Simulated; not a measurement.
# Band structure of YOF

YOF in the trigonal space group R3̄m; a = 3.797 Å and c = 18.890 Å. The plot shows bands calculated with the LDA functional (a plane-wave cutoff of 420 eV and 6 × 6 × 6 k-points). Dots are the computed points. Zero is the top of the valence band.

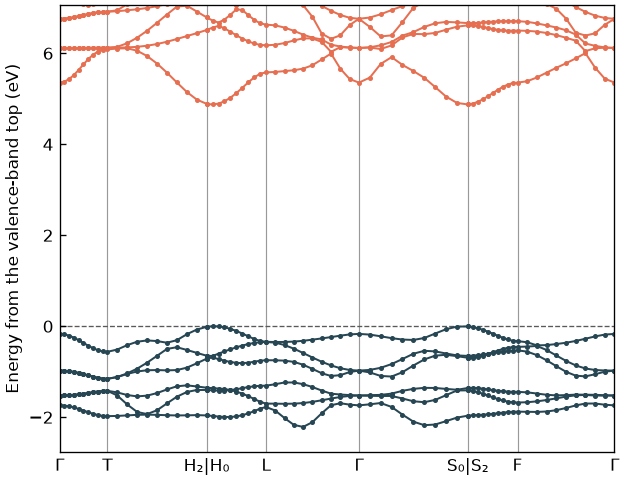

Along this path the valence-band top lies between H₀ and L (about 10 % of the way from H₀) and the conduction-band bottom at S₀. The gap is 4.87 eV, only 1 meV less than the smallest vertical one. The uppermost set of filled bands, six in number, spans 2.2 eV on these lines. Gaps from LDA tend to fall short of measured ones, often by a third or more.

| point | highest filled (eV) | lowest empty (eV) | difference (eV) |
| --- | --- | --- | --- |
| Γ | −0.17 | 5.36 | 5.52 |
| T | −0.56 | 6.08 | 6.65 |
| H₂ | −0.01 | 4.89 | 4.90 |
| H₀ | −0.01 | 4.89 | 4.90 |
| L | −0.34 | 5.58 | 5.92 |
| S₀ | 0.00 | 4.88 | 4.88 |
| S₂ | 0.00 | 4.88 | 4.88 |
| F | −0.33 | 5.36 | 5.68 |

Measured cost: 6.3 s on 4 threads of Arm Neoverse V1, shared host (SCF and bands, LDA, YOF, 6 atoms, k-mesh 6×6×6, cutoff 420 eV).
